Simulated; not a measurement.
# LaVO₃: which moments are parallel?

LaVO₃, monoclinic, space group P2₁/c (No. 14). Collinear spins, PBEsol+U. Red arrows stand for moments up, blue ones for moments down; the arrows' direction in space is only a way to draw them. Other atoms are drawn small. Thin lines mark a cell that repeats in the calculation.

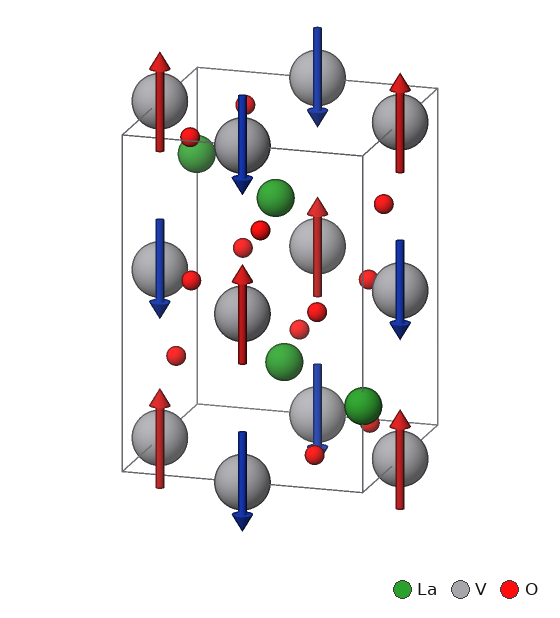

The V atoms carry 1.45 μB each, as the program attributes them to the atoms. Counted once each, as many moments point up as down, so the order is antiferromagnetic; the picture shows some atoms more than once. Seen from any one V atom, both V at 3.88 Å are antiparallel; all four V at 3.95 Å are antiparallel; all eight V at 5.53 Å are parallel. Whether this order is the lowest in energy takes runs of other orders to tell.

Run time: 11 s on 1 × NVIDIA GB200 (shared by up to 2 runs) with 32 threads of Arm Neoverse V2, shared host (SCF, PBEsol+U, spin-polarised, LaVO3, 20 atoms, k-mesh 4×6×6, cutoff 420 eV).
